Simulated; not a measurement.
# The crystal structure of Cs₂S

Cs₂S in the orthorhombic space group Pnma; a = 8.243 Å, b = 5.186 Å and c = 10.108 Å. Cell and atoms were relaxed with LDA.

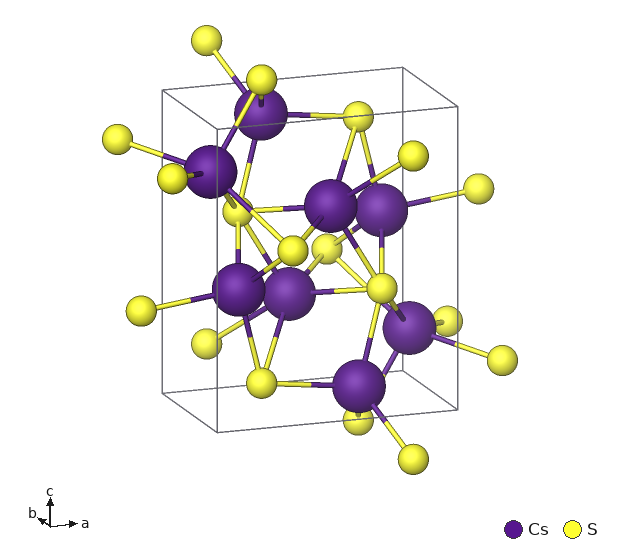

Thin lines mark the conventional cell. Atoms beyond the cell are drawn where they complete the neighbours of those inside.

Of the 8 Cs atoms in the cell, 4 have five S neighbours, three at 3.39–3.48 Å and two at 3.86 Å, at the corners of a distorted square pyramid. The other 4 have four S neighbours, 3.28–3.36 Å away, at the corners of a distorted tetrahedron. Each S is bound to nine Cs. Taken together, the bonds run through the whole crystal in three dimensions.

With 4 formula units in a cell of 432.1 Å³ the density is 4.58 g/cm³. Whether Cs₂S takes this structure at room conditions isn't tested here.

Cost of the run (cell relaxation, LDA, Cs2S, 12 atoms, k-mesh 4×5×3, cutoff 420 eV): 6.7 s of wall time on 1 × NVIDIA GB200 (shared by up to 2 runs) with 12 threads of Arm Neoverse V2, shared host.
